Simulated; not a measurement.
# BP (F-43m): zone-centre modes under pressure

Wanted: Grüneisen parameters and pressure coefficients of the modes of BP (F-43m).

Program: an electronic-structure code. Level of theory: DFT PBE, scalar-relativistic, plane waves, PAW; PAW set soft_1. Results are calculated unless marked as measured.

## Step 1: Set-up

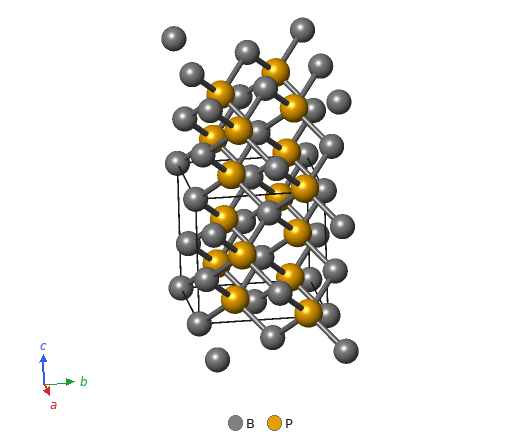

Start, viewed slightly off an axis; boron grey, phosphorus orange. 2×1×2 cells are drawn. This picture shows the conventional cell, with its axes. Bonds to atoms that aren't drawn are left out. Some periodic images of atoms are drawn too.

Structure file:

```cif
data_structure
_symmetry_space_group_name_H-M 'P 1'
_symmetry_Int_Tables_number 1
_cell_length_a 3.2089
_cell_length_b 3.2089
_cell_length_c 3.2089
_cell_angle_alpha 60.000
_cell_angle_beta 60.000
_cell_angle_gamma 60.000
_cell_volume 23.36
loop_
_atom_site_label
_atom_site_type_symbol
_atom_site_fract_x
_atom_site_fract_y
_atom_site_fract_z
_atom_site_occupancy
B1 B 0.00000 0.00000 0.00000 1
P2 P 0.75000 0.75000 0.75000 1
```

## Step 2: Relaxation

Harmonic phonons are second derivatives at a point where the forces vanish, and they are wanted at zero stress, so atoms and cell are relaxed first.

input.yaml reads:

```yaml
crystal:
  lattice:
    - [0.0, 2.269, 2.269]
    - [2.269, 0.0, 2.269]
    - [2.269, 2.269, 0.0]
  atoms:
    - { symbol: B, position: [0.0, 0.0, 0.0] }
    - { symbol: P, position: [0.75, 0.75, 0.75] }
kpoints:
  mp_grid: { grid: [10, 10, 10] }
hamiltonian:
  xc: pbe
  pseudopotentials: { kind: paw, paw: { folder: soft_1 } }
scf:
  occupations: { method: gaussian, width: 0.02 }
output:
  forces: true
  stress: true
  eigenvalues: true
  write_density: true
  write_potential: true
  elf: true
  volumetric_format: npy
relax:
  adjacent_minimum: "off"
  f_tol: 0.005
  max_steps: 80
  cell: { stress_tol: 0.05 }
```

On the command line:

```sh
> dft run input.yaml --threads 4 --pin off --max-ram 10240MiB --backend cpu --events-out ev --progress --plain --runs-dir out
```

Numbers of over 12 decimals in the logs are rounded to 6 here.

The program printed:

```text
Engine: dft, x86_64-unknown-linux-gnu
Pseudopotentials: kind: paw
Pseudopotential: B, paw, valence charge 3, recommended cutoff 420 eV (normal), soft_1/B.paw
Pseudopotential: P, paw, valence charge 5, recommended cutoff 420 eV (normal), soft_1/P.paw
Functional definition: PBE
  parameter kappa = 0.804
  parameter beta = 0.066725
  exchange = pbe_x(kappa = kappa, mu = beta*pi^2/3)
  correlation = pbe_c(beta = beta)
Crystal: 2 atoms, lattice volume = 23.363 Å³
Basis set: ecut = 420 eV, 459 PW (Γ), exchange–correlation on 48×48×48 points (8 copies of the dense FFT grid, shifted against one another)
Bands: 8, of which v1, the nominal top of the filled ones, is band 4 counted from 1 (3 counted from 0)
Symmetry: 24 space group operations
Space group: F-43m (ITA 216), of the structure as read, at distance tolerance 2.9e-5 Å
k-points: 47 of 1000 (time reversal used)
Non-local potential: B, projectors of the file, l = 0: 2, l = 1: 2, l = 2: 1
Non-local potential: P, projectors of the file, l = 0: 2, l = 1: 2, l = 2: 1
PAW form: soft (Blöchl's): semilocal exchange-correlation on the pseudo side does not see the compensation charge
PAW one-centre angular grid: B, 110 points (default); XC on 64 Gauss nodes
PAW one-centre angular grid: P, 110 points (default); XC on 64 Gauss nodes
Initial density: superposition of atomic densities (chi_scale 0.1, normalization cell, long waves kept (reshape's long-wave potential 0.00 eV rms))
Initial wavefunctions: pseudopotential atomic-orbital guess
Functional: x = pbe(κ = 0.804, μ = 0.219515), c = pbe(β = 0.066725)
SCF iter   1: F=—  HF=-913.156533 eV  |F-HF|=—  |Δ(HF+E_count)|=         —  Δρ=9.14e-2  dr2=2.19e0  ethr=3.10e-3  ⟨swp⟩=6.3  Hψ=3554  notcnv=0
preconditioner: auto → none  [insulator: Δε(μ)=1.935 eV  Ē_g=12.929 eV  σ=0.020 eV  W_gap=1.00  n_scr=0 (ndim 8)  ℏωp=21.7 eV  f_vac=0.000  D(μ)=0.00/eV (n_scr^D=0)  ε∞_Penn≈3.8]
SCF iter   2: F=—  HF=-912.488721 eV  |F-HF|=—  |Δ(HF+E_count)|=   6.68e-1  Δρ=3.03e-2  dr2=1.62e-1  ethr=3.10e-3  ⟨swp⟩=3.0  Hψ=1172  notcnv=0
SCF iter   3: F=—  HF=-912.450750 eV  |F-HF|=—  |Δ(HF+E_count)|=   3.80e-2  Δρ=1.22e-2  dr2=2.22e-2  ethr=2.02e-3  ⟨swp⟩=3.0  Hψ=738  notcnv=0
SCF iter   4: F=—  HF=-912.447428 eV  |F-HF|=—  |Δ(HF+E_count)|=   3.32e-3  Δρ=1.42e-3  dr2=2.27e-4  ethr=2.77e-4  ⟨swp⟩=2.6  Hψ=669  notcnv=0
SCF iter   5: F=—  HF=-912.447501 eV  |F-HF|=—  |Δ(HF+E_count)|=   7.24e-5  Δρ=1.19e-4  dr2=1.85e-6  ethr=2.84e-6  ⟨swp⟩=2.5  Hψ=625  notcnv=0
SCF iter   6: F=—  HF=-912.447502 eV  |F-HF|=—  |Δ(HF+E_count)|=   1.02e-6  Δρ=1.17e-5  dr2=3.90e-8  ethr=1.25e-9  ⟨swp⟩=11.4  Hψ=3031  notcnv=0
SCF iter   7: F=-912.447502 eV  HF=-912.447502 eV  |F-HF|=8.46e-11  |Δ(HF+E_count)|=   6.23e-9  Δρ=1.17e-6  dr2=2.85e-10  ethr=4.88e-10  ⟨swp⟩=5.7  Hψ=1942  notcnv=0
SCF 1 converged in 7 iterations: F = -912.447502 eV  dr2 = 2.85e-10
  greatest PAW one-centre occupation: 0.766 electrons in one spin orbital (limit 2), on the P atom at site 1 (counted from 0), in its partial waves of l = 0
relax step   1: F+E_penalty+E_count = -912.44750164 eV  Δ(F+E_penalty+E_count) = +0.000e0 eV  max|allowed force component| = 3.423e-16 eV/Å  Δτ_max = 0.0000 Å  P = +1.117 GPa  Ω = 23.363 Å³  (7 SCF iters, dr2 threshold 1.00e-7 eV, accepted)
Crystal: 2 atoms, lattice volume = 23.451 Å³
Initial density: handed on by an earlier stage of this run
Initial wavefunctions: those handed on with the density
iter 1 solved again at ethr=1.72e-6 eV; its pass at ethr=3.10e-3 eV (dr2=1.37e-4 eV) is discarded
SCF iter   1: F=—  HF=-912.447947 eV  |F-HF|=—  |Δ(HF+E_count)|=         —  Δρ=6.58e-4  dr2=1.38e-4  ethr=1.72e-6  ⟨swp⟩=1.6  Hψ=3519  notcnv=0
preconditioner: auto → none  [insulator: Δε(μ)=1.244 eV  Ē_g=12.771 eV  σ=0.020 eV  W_gap=1.00  n_scr=0 (ndim 8)  ℏωp=21.7 eV  f_vac=0.000  D(μ)=0.00/eV (n_scr^D=0)  ε∞_Penn≈3.9]
SCF iter   2: F=—  HF=-912.447904 eV  |F-HF|=—  |Δ(HF+E_count)|=   4.35e-5  Δρ=1.55e-4  dr2=6.78e-6  ethr=1.72e-6  ⟨swp⟩=2.2  Hψ=548  notcnv=0
SCF iter   3: F=—  HF=-912.447902 eV  |F-HF|=—  |Δ(HF+E_count)|=   1.70e-6  Δρ=5.45e-5  dr2=8.24e-7  ethr=8.48e-8  ⟨swp⟩=2.0  Hψ=565  notcnv=0
SCF iter   4: F=-912.447902 eV  HF=-912.447902 eV  |F-HF|=1.05e-8  |Δ(HF+E_count)|=   6.10e-8  Δρ=8.84e-6  dr2=1.05e-8  ethr=2.50e-9  ⟨swp⟩=10.7  Hψ=2810  notcnv=0
SCF 2 converged in 4 iterations: F = -912.447902 eV  dr2 = 1.05e-8
  greatest PAW one-centre occupation: 0.765 electrons in one spin orbital (limit 2), on the P atom at site 1 (counted from 0), in its partial waves of l = 0
relax step   2: F+E_penalty+E_count = -912.44790214 eV  Δ(F+E_penalty+E_count) = -4.005e-4 eV  max|allowed force component| = 8.789e-17 eV/Å  Δτ_max = 0.0000 Å  P = +0.497 GPa  Ω = 23.451 Å³  energy of the carried Pulay correction = -3.994e-5 eV  (4 SCF iters, dr2 threshold 2.00e-7 eV, accepted)
Crystal: 2 atoms, lattice volume = 23.521 Å³
iter 1 solved again at ethr=1.11e-6 eV; its pass at ethr=3.10e-3 eV (dr2=8.88e-5 eV) is discarded
SCF iter   1: F=—  HF=-912.448010 eV  |F-HF|=—  |Δ(HF+E_count)|=         —  Δρ=5.27e-4  dr2=8.88e-5  ethr=1.11e-6  ⟨swp⟩=1.6  Hψ=3497  notcnv=0
preconditioner: auto → none  [insulator: Δε(μ)=1.249 eV  Ē_g=12.749 eV  σ=0.020 eV  W_gap=1.00  n_scr=0 (ndim 8)  ℏωp=21.7 eV  f_vac=0.000  D(μ)=0.00/eV (n_scr^D=0)  ε∞_Penn≈3.9]
SCF iter   2: F=—  HF=-912.447982 eV  |F-HF|=—  |Δ(HF+E_count)|=   2.82e-5  Δρ=1.25e-4  dr2=4.47e-6  ethr=1.11e-6  ⟨swp⟩=2.2  Hψ=546  notcnv=0
SCF iter   3: F=—  HF=-912.447981 eV  |F-HF|=—  |Δ(HF+E_count)|=   1.02e-6  Δρ=4.47e-5  dr2=5.54e-7  ethr=5.59e-8  ⟨swp⟩=2.0  Hψ=565  notcnv=0
SCF iter   4: F=-912.447980 eV  HF=-912.447980 eV  |F-HF|=8.42e-9  |Δ(HF+E_count)|=   1.18e-8  Δρ=7.57e-6  dr2=7.73e-9  ethr=2.50e-9  ⟨swp⟩=10.3  Hψ=2793  notcnv=0
SCF 3 converged in 4 iterations: F = -912.447980 eV  dr2 = 7.73e-9
relax step   3: F+E_penalty+E_count = -912.44798050 eV  Δ(F+E_penalty+E_count) = -7.836e-5 eV  max|allowed force component| = 1.064e-16 eV/Å  Δτ_max = 0.0000 Å  P = +0.005 GPa  Ω = 23.521 Å³  energy of the carried Pulay correction = -7.203e-5 eV  (4 SCF iters, dr2 threshold 2.00e-7 eV, accepted)
Initial wavefunctions: pseudopotential atomic-orbital guess (no wavefunctions were taken with the density)
iter 1 solved again at ethr=2.30e-6 eV; its pass at ethr=3.10e-3 eV (dr2=1.84e-4 eV) is discarded
SCF iter   1: F=—  HF=-912.448051 eV  |F-HF|=—  |Δ(HF+E_count)|=         —  Δρ=1.33e-5  dr2=1.28e-8  ethr=2.30e-6  ⟨swp⟩=2.6  Hψ=4641  notcnv=0
eigensolver tolerance schedule: the retry pair's looser diagonalisation over-reported the residual by 14396.13 of it (diagonalisation noise at an unbounded share of the residual, at the tolerance the schedule requests for it); recorded, not acted on — ethr = c·dr2/N_el stays at c = 1.0e-1
preconditioner: auto → none  [insulator: Δε(μ)=1.252 eV  Ē_g=12.749 eV  σ=0.020 eV  W_gap=1.00  n_scr=0 (ndim 8)  ℏωp=21.7 eV  f_vac=0.000  D(μ)=0.00/eV (n_scr^D=0)  ε∞_Penn≈3.9]
SCF iter   2: F=—  HF=-912.448049 eV  |F-HF|=—  |Δ(HF+E_count)|=   1.41e-6  Δρ=6.97e-6  dr2=3.87e-9  ethr=1.60e-10  ⟨swp⟩=3.6  Hψ=757  notcnv=0
SCF iter   3: F=—  HF=-912.448049 eV  |F-HF|=—  |Δ(HF+E_count)|=   7.34e-9  Δρ=2.32e-6  dr2=8.01e-10  ethr=4.84e-11  ⟨swp⟩=2.4  Hψ=552  notcnv=0
SCF iter   4: F=—  HF=-912.448049 eV  |F-HF|=—  |Δ(HF+E_count)|=  6.10e-10  Δρ=3.21e-7  dr2=2.49e-11  ethr=1.00e-11  ⟨swp⟩=2.8  Hψ=585  notcnv=0
SCF iter   5: F=-912.448049 eV  HF=-912.448049 eV  |F-HF|=7.96e-13  |Δ(HF+E_count)|=  3.98e-12  Δρ=7.57e-8  dr2=4.55e-13  ethr=1.00e-12  ⟨swp⟩=6.7  Hψ=1921  notcnv=0
SCF 4 converged in 5 iterations: F = -912.448049 eV  dr2 = 4.55e-13
relax step   4: F+E_penalty+E_count = -912.44804938 eV  Δ(F+E_penalty+E_count) = -6.888e-5 eV  max|allowed force component| = 9.714e-17 eV/Å  Δτ_max = 0.0000 Å  P = +0.010 GPa  Ω = 23.521 Å³  stress off target by 1.01e-2 GPa  SCF on the basis re-selected at this cell (its energy is not comparable with the rows above)  (5 SCF iters)
basis re-selected at this cell: Δ(F+E_penalty+E_count) = -6.888e-5 eV, ΔP = +0.005 GPa vs the last step (what re-selecting the basis moved, of the pressure what is left beyond the Pulay correction that the steps carried, after the strain that the cell walked since its last selection, with what the two solves' SCF thresholds leave and, on support functions, any second-order correction that the steps lacked; it is no m [...]
SCF converged after 5 iterations
Free energy (F): -912.448049 eV
Harris-Foulkes:  -912.448049 eV  (|F-HF|=7.96e-13)
Internal energy: -912.448049 eV  (E = F + TS)
E sigma→0 (E₀):  -912.448049 eV
Fermi energy:    9.778109 eV
--- Per-component energies (eV) ---
  E_band       = 21.495965
  E_kinetic    = 120.319794
  E_local      = -62.056234  (includes V_loc(G=0)·N_el)
  E_nonlocal   = 39.860286
  E_hartree    = 17.239797
  E_xc         = -106.710858
  E_vxc        = -100.939552  (∫ρ·V_xc dr)
  E_paw        = -636.250262  (= ΣΔE_a)
  E_vpaw       = -10.167932  (= ΣTr[D̂ρ^β])
  E_aug_tail   = 0.000006  (compensation charges beyond the density's cutoff)
  E_ewald      = -284.850579
  E_smearing   = -0.000000  (= −TS)
  E_closure    = 0.000000  (closes the sum)
  Σ components = -912.448049   (vs F -912.448049, Δ=0.00e0)
--- Forces (eV/Å), atoms counted from 1 ---
  atom   1  B     -0.00000000     0.00000000     0.00000000
  atom   2  P      0.00000000     0.00000000     0.00000000
  max |Σ_I F_I| component: 1.27e-16 eV/Å
--- Stress (GPa, compression-positive) ---
        0.010052      -0.000000      -0.000000
       -0.000000       0.010052       0.000000
       -0.000000       0.000000       0.010052
  P = ⅓ Tr σ = 0.0101 GPa (0.101 kbar)
--- Band table (eV; the first three rows and the last of 47) ---
  k-point 0: bands = ["-6.2442", "9.1520", "9.1520", "9.1520", "12.5464", "12.5464", "12.5464", "16.4194"]
  k-point 1: bands = ["-6.0651", "7.8569", "8.8597", "8.8597", "12.9505", "12.9505", "12.9725", "16.9478"]
  k-point 2: bands = ["-5.5347", "5.5265", "8.3041", "8.3041", "13.1548", "13.6649", "13.6649", "18.1401"]
  k-point 46: bands = ["-1.1861", "1.0575", "3.6631", "3.8334", "13.7537", "14.5434", "17.3400", "17.7830"]
--- Relaxed structure (3 steps of the walk, 3 accepted, 1 SCFs on fresh bases) ---
  F+E_penalty+E_count = -912.44804938 eV   max|allowed force component| = 9.714e-17 eV/Å   (the final SCF, on the basis selected at the relaxed cell)
  cell:  # Å, volume = 23.5213 Å³
    - [0, 2.274105, 2.274105]
    - [2.274105, 0, 2.274105]
    - [2.274105, 2.274105, 0]
  atoms:
    - { symbol: B, position: [0, 0, 0] }
    - { symbol: P, position: [0.75, 0.75, 0.75] }
```

The job ended after 1.5 s (4 threads of AMD EPYC 7B13 (Zen 3), shared host; peak memory 0.35 GiB).

Step by step:

| step | energy less that of the first step (eV) | largest force component (eV/Å) | pressure (GPa) | volume (Å³) |
| --- | --- | --- | --- | --- |
| 1 | 0.0000 | 0.0000 | 1.12 | 23.36 |
| 2 | -0.0004 | 0.0000 | 0.50 | 23.45 |
| 3 | -0.0005 | 0.0000 | 0.01 | 23.52 |
| 4* | -0.0005 | 0.0000 | 0.01 | 23.52 |

Relaxation steps marked * repeat the geometry before them on a plane-wave basis chosen anew for their cell, so energy and pressure can jump there.

Forces are held to the 24 operations that the run works with; a distortion that breaks them can't arise in this run.

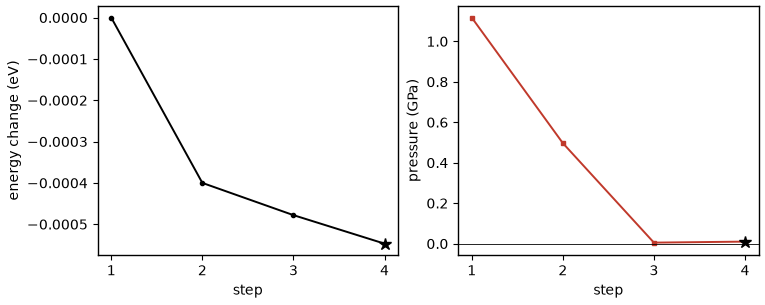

Energy and pressure along the relaxation. Stars mark steps on a basis chosen anew.

| conventional cell, symmetrised | before | after | change |
| --- | --- | --- | --- |
| a (Å) | 4.538 | 4.548 | +0.2 % |
| b (Å) | 4.538 | 4.548 | +0.2 % |
| c (Å) | 4.538 | 4.548 | +0.2 % |
| volume (Å³/atom) | 11.68 | 11.76 | +0.7 % |

The relaxed structure:

```cif
data_structure
_symmetry_space_group_name_H-M 'P 1'
_symmetry_Int_Tables_number 1
_cell_length_a 3.2161
_cell_length_b 3.2161
_cell_length_c 3.2161
_cell_angle_alpha 60.000
_cell_angle_beta 60.000
_cell_angle_gamma 60.000
_cell_volume 23.52
loop_
_atom_site_label
_atom_site_type_symbol
_atom_site_fract_x
_atom_site_fract_y
_atom_site_fract_z
_atom_site_occupancy
B1 B 0.00000 0.00000 0.00000 1
P2 P 0.75000 0.75000 0.75000 1
```

Numbers from this step:

```
pressure          : 0.01005 GPa
gap on the k-mesh : 1.252 eV
volume per atom   : 11.76 Å³
```

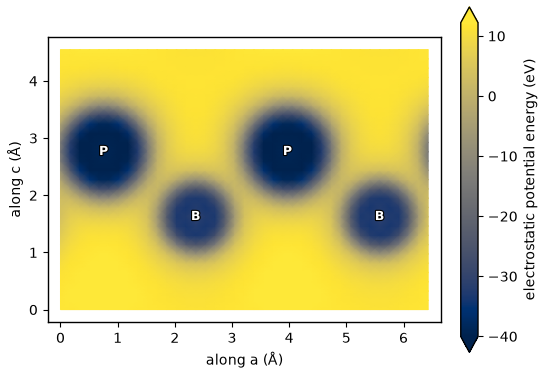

Electrostatic potential energy in the ac plane of a cell with a along [110], b along [-110] and c along [001] of the cube at fractional y = 0.000, with atoms of B and P within 0.2 Å of it. With pseudopotentials it is smooth inside the atoms' cores, unlike the true potential. The map starts off the cell's origin, so that atoms lie inside it.

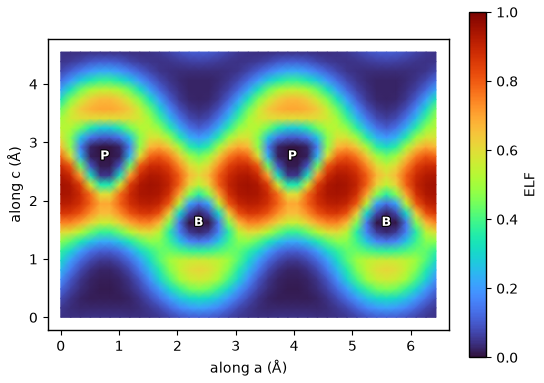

ELF in the ac plane of a cell with a along [110], b along [-110] and c along [001] of the cube at fractional y = 0.000, with atoms of B and P within 0.2 Å of it. It is the smooth field of the valence electrons, not physical close to the nuclei. The map starts off the cell's origin, so that atoms lie inside it.

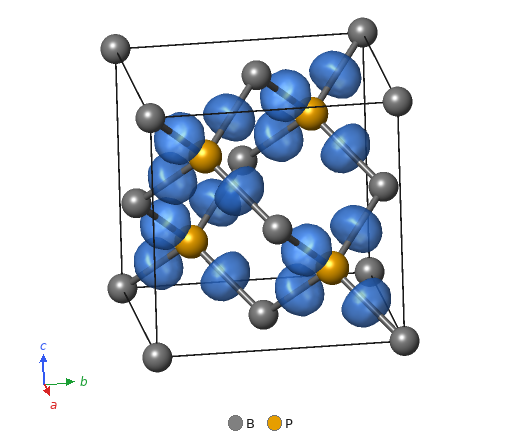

Surface of ELF = 0.85. Bonds to atoms that aren't drawn are left out.

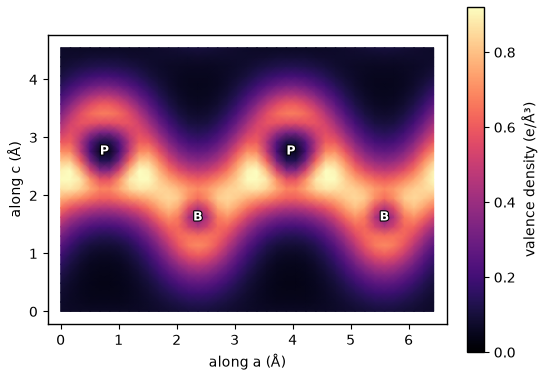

Valence density in the ac plane of a cell with a along [110], b along [-110] and c along [001] of the cube at fractional y = 0.000, with atoms of B and P within 0.2 Å of it. It is the smooth field of the valence electrons, not physical close to the nuclei. The map starts off the cell's origin, so that atoms lie inside it.

In this step the volume went from 11.68 to 11.76 Å³/atom.

## Step 3: Tight relaxation

Phonons need small forces and stress, so the relaxation is finished with tight tolerances on 12×12×12 k points.

input.yaml reads:

```yaml
crystal:
  lattice:
    - [0.0, 2.2741054519, 2.2741054519]
    - [2.2741054519, 0.0, 2.2741054519]
    - [2.2741054519, 2.2741054519, 0.0]
  atoms:
    - { symbol: B, position: [0.0, 0.0, 0.0] }
    - { symbol: P, position: [0.75, 0.75, 0.75] }
kpoints:
  mp_grid: { grid: [12, 12, 12] }
hamiltonian:
  xc: pbe
  pseudopotentials: { kind: paw, paw: { folder: soft_1 } }
scf:
  occupations: { method: fixed }
output:
  forces: true
  stress: true
  eigenvalues: true
relax:
  adjacent_minimum: "off"
  f_tol: 0.001
  max_steps: 60
  cell: { stress_tol: 0.01 }
```

The program printed:

```text
[...]
Crystal: 2 atoms, lattice volume = 23.521 Å³
Basis set: ecut = 420 eV, 459 PW (Γ), exchange–correlation on 48×48×48 points (8 copies of the dense FFT grid, shifted against one another)
Bands: 8, of which v1, the nominal top of the filled ones, is band 4 counted from 1 (3 counted from 0)
Symmetry: 24 space group operations
[...]
k-points: 72 of 1728 (time reversal used)
[...]
P = ⅓ Tr σ = 0.0080 GPa (0.080 kbar)
--- Band table (eV; the first three rows and the last of 72) ---
[...]
--- Relaxed structure (1 steps of the walk, 1 accepted, 1 SCFs on fresh bases) ---
[...]
cell:  # Å, volume = 23.5213 Å³
    - [0.0, 2.2741054519, 2.2741054519]
    - [2.2741054519, 0.0, 2.2741054519]
    - [2.2741054519, 2.2741054519, 0.0]
  atoms:
    - { symbol: B, position: [0.0, 0.0, 0.0] }
    - { symbol: P, position: [0.75, 0.75, 0.75] }
[key lines of the parts left out:]
SCF converged after 5 iterations
Free energy (F): -912.448315 eV
Fermi energy:    9.151896 eV
```

Wall time 1.1 s (4 threads); peak memory 0.36 GiB; 3.5 s of CPU time.

Little changed from the start: no atom moved by 0.005 Å and no cell edge by 0.1 %.

This step gave:

```yaml
pressure: 0.007952 GPa
gap_on_the_k_mesh: 1.249 eV
```

The forces vanish by symmetry and the pressure is 0.008 GPa, within the tolerances set. The cell now holds 11.76 Å³/atom.

(Part 1 of 3 ends here.)

[Logs are printed without paths, hosts, clocks, repeated set-up lines and the standing remarks that a program may print on its own settings, such as how far it seeks lower states.]

[Hosts, paths, dates, database ids (printed as entryN), source tags and the programs' standing remarks are cut or masked in the printed files.]
